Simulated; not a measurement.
# Mo: electron–phonon coupling and the meshes behind it

Mo in the cubic space group Im3̄m, a = 3.163 Å. Computed with PBE. λ is the coupling constant of electrons and phonons, and the mesh of the coupling is the one on which the scattering of electrons was summed.

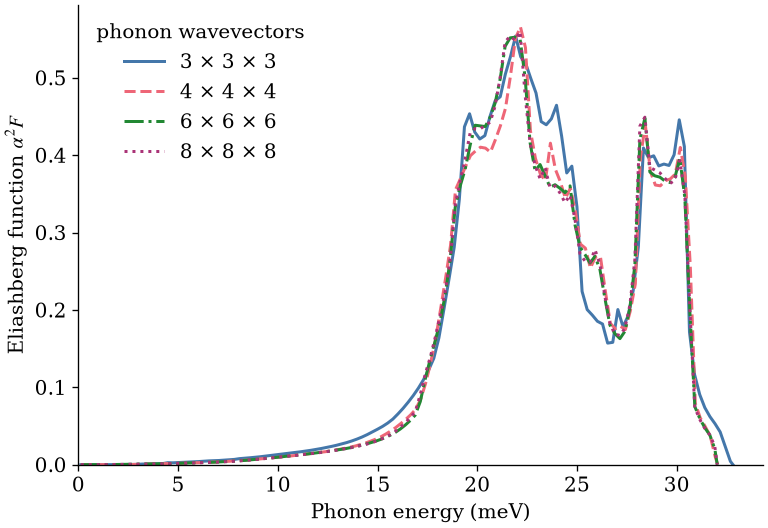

| phonon wavevectors | k-points | mesh of the coupling | λ | resistivity at 300 K (μΩ cm) |
| --- | --- | --- | --- | --- |
| 3 × 3 × 3 | 9 × 9 × 9 | 16 × 16 × 16 | 0.457 | 6.34 |
| 4 × 4 × 4 | 12 × 12 × 12 | 20 × 20 × 20 | 0.432 | 5.92 |
| 6 × 6 × 6 | 24 × 24 × 24 | 32 × 32 × 32 | 0.433 | 5.78 |
| 8 × 8 × 8 | 24 × 24 × 24 | 44 × 44 × 44 | 0.435 | 5.82 |

From the coarsest to the finest set of meshes λ goes from 0.457 to 0.435; the last step changes it by 0.5 %. The table tells which of the meshes change from run to run. How far the last value still is from that of endlessly fine meshes can't be read off these runs.

Wall times of the underlying runs (DFPT phonons and electron-phonon coupling, PBE, Mo, 1 atom, cutoff 420 eV), all on 1 × NVIDIA GB200 (shared by up to 2 runs) with 16 threads of Arm Neoverse V2, shared host:

| k-mesh | q-mesh | dense mesh | wall time |
| --- | --- | --- | --- |
| 9×9×9 | 3×3×3 | 16×16×16 | 19 s |
| 12×12×12 | 4×4×4 | 20×20×20 | 31 s |
| 24×24×24 | 6×6×6 | 32×32×32 | 1.9 min |
| 24×24×24 | 8×8×8 | 44×44×44 | 6.8 min |
